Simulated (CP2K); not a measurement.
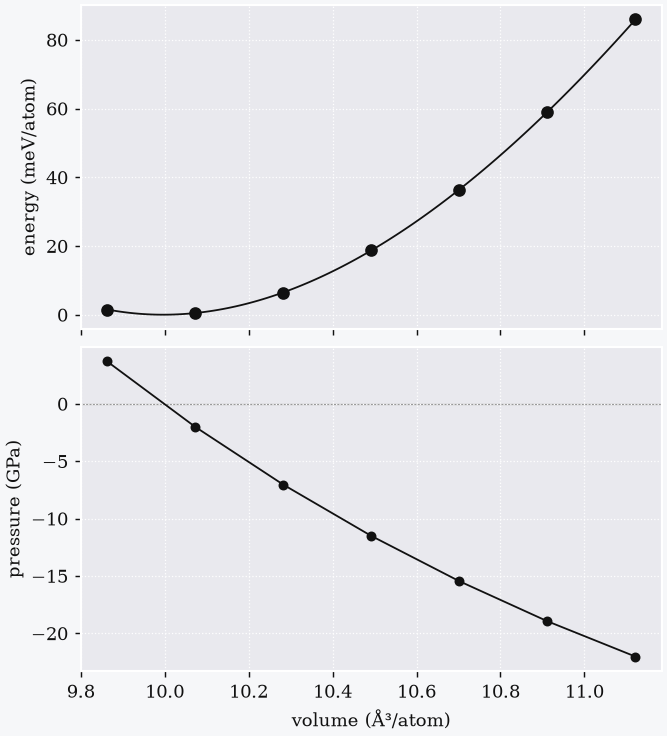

The figure shows the energy and pressure against volume for Ni, space group Fm-3m (No. 225).

Starting cell:
```cif
data_structure
_symmetry_space_group_name_H-M 'P 1'
_symmetry_Int_Tables_number 1
_cell_length_a 2.4573
_cell_length_b 2.4573
_cell_length_c 2.4573
_cell_angle_alpha 60.000
_cell_angle_beta 60.000
_cell_angle_gamma 60.000
_cell_volume 10.49
loop_
_atom_site_label
_atom_site_type_symbol
_atom_site_fract_x
_atom_site_fract_y
_atom_site_fract_z
_atom_site_occupancy
Ni1 Ni 0.00000 0.00000 0.00000 1
```

Computed with CP2K 2026.2: DFT in Gaussian orbitals with a plane-wave density, collinear spins; energies at scaled volumes of the given cell, shape and fractions fixed, counted from the fit's minimum, third-order Birch-Murnaghan fit. Level: LDA, collinear spin.

- k mesh: 13×13×13
- occupations: Fermi–Dirac
- smearing width: 0.1 eV
- potentials: GTH PADE with UZH TZVP basis (short range sets on d metals)
- density cutoff: 8163 eV
- program settings: ngrids 4, basis sets Ni TZVP-MOLOPT-SR-GTH-q18, cutoff ry 600 Ry, rel cutoff ry 60 Ry

Give the fitted equation-of-state parameters.

A third-order Birch–Murnaghan fit gives V0 = 10.00 Å³/atom, B0 = 268 GPa and B′ = 4.9.

Read off the course of the pressure.

It falls from 3.70 GPa at volume 9.86 Å³/atom to −22.03 GPa at 11.12 Å³/atom, and changes sign near 10.00 Å³/atom.

The LDA equation of state behind this took 19 min on one thread of Arm Neoverse V1. The host was shared, so the time is rough.
